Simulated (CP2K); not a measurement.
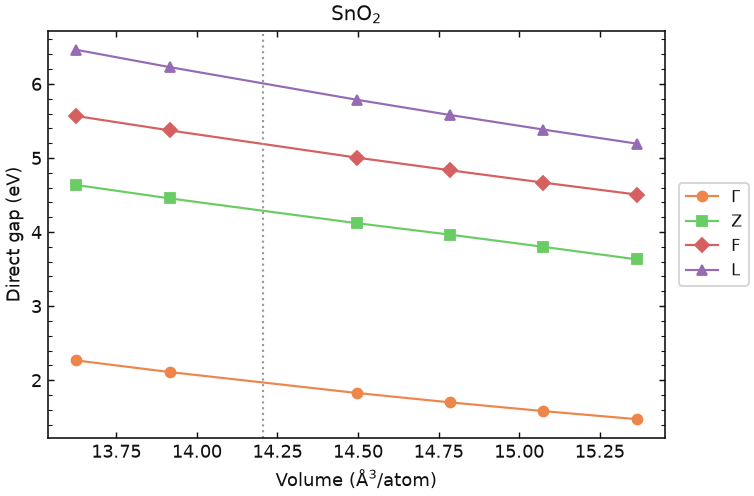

Direct gap at each named k point. In reduced coordinates of the cell that was run, Z is (0.5, 0.5, 0.5), F is (0.5, 0.5, 0) and L is (0.5, 0, 0). One run is left out (dotted line).

System: SnO2, space group R-3m (No. 166), 3 atoms in the primitive cell. The cell is scaled at fixed shape and fractional positions. At 14.50 Å³/atom, a = 3.234 Å, c = 14.402 Å (hexagonal axes). Method: PBE, POTENTIAL_UZH Sn GTH-PBE-q4, O GTH-PBE-q6; TZVP-MOLOPT-PBE-GTH basis, no spin polarisation, no spin-orbit coupling, 10×10×10 k mesh (CP2K 2026.2).

```
       volume  Γ (eV)  Z (eV)  F (eV)  L (eV)
13.63 Å³/atom    2.27    4.63    5.57    6.46
13.92 Å³/atom    2.11    4.45    5.37    6.23
14.50 Å³/atom    1.83    4.12    5.00    5.79
14.79 Å³/atom    1.70    3.96    4.83    5.58
15.08 Å³/atom    1.58    3.80    4.67    5.38
15.37 Å³/atom    1.47    3.63    4.51    5.19
```

Q: Fill in the row for 14.21 Å³/atom.

A: Fits through the other points against the logarithm of the volume give 1.96 eV at Γ (a parabola), 4.29 eV at Z (a straight line), 5.19 eV at F (a straight line) and 6.01 eV at L (a straight line). The run itself gives 1.96, 4.28, 5.19 and 6.00 eV, within 0.01 eV of the estimates.

Q: What are the deformation potentials dE/d ln V?

A: Straight lines against ln V have slopes of −6.6 eV at Γ, −8.3 eV at Z, −8.8 eV at F and −10.5 eV at L.

The basis of atomic orbitals isn't converged, which shifts gaps and empty levels. LDA, GGA and most meta-GGA functionals understate gaps. The usual form of SnO2 is rutile.

Run times: 7 timed runs behind this (PBE single point; inputs of 3 atoms) took 74 to 87 s of wall time each (median 76 s), on one thread of Intel Xeon Platinum 8488C (Sapphire Rapids). Launch command of the longest: `OMP_NUM_THREADS=1 cp2k.psmp -i sno2_eos.inp -o sno2_eos.out`. The hosts were shared, so the times are rough.
